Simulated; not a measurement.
# Relaxation around Ge on the Si site in Si₃N₄

Ge on the Si site in Si₃N₄, a crystal with space group P6₃/m: charge state −1, in a supercell of 126 atoms whose total spin moment was set to 1 μB. The atoms were relaxed with PBEsol.

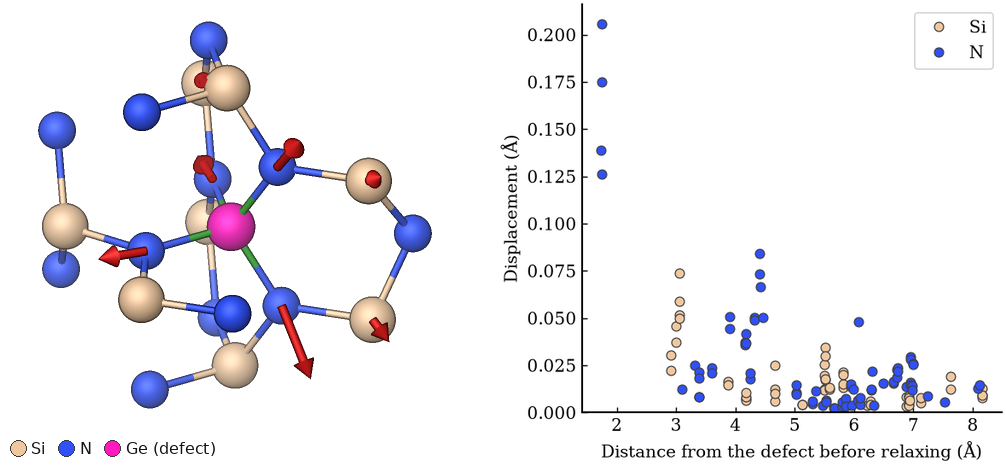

Left: the surroundings of the defect before relaxing, with arrows 7 times as long as the displacements. Right: how far each other atom moves.

The nearest neighbours of the Ge atom are four N. Their distance from it grows from 1.74 to 1.89 Å on average. The largest displacement of another atom is 0.21 Å; beyond 4.4 Å, half the shortest distance between a defect and its periodic image, no atom moves by more than 0.09 Å.

Cost of the run (relaxation of atoms, PBEsol, spin-polarised, Si53GeN72, 126 atoms, charge -1, k-mesh 1×1×1, cutoff 420 eV): 6.2 min of wall time on 8 threads of Arm Neoverse V2, shared host.
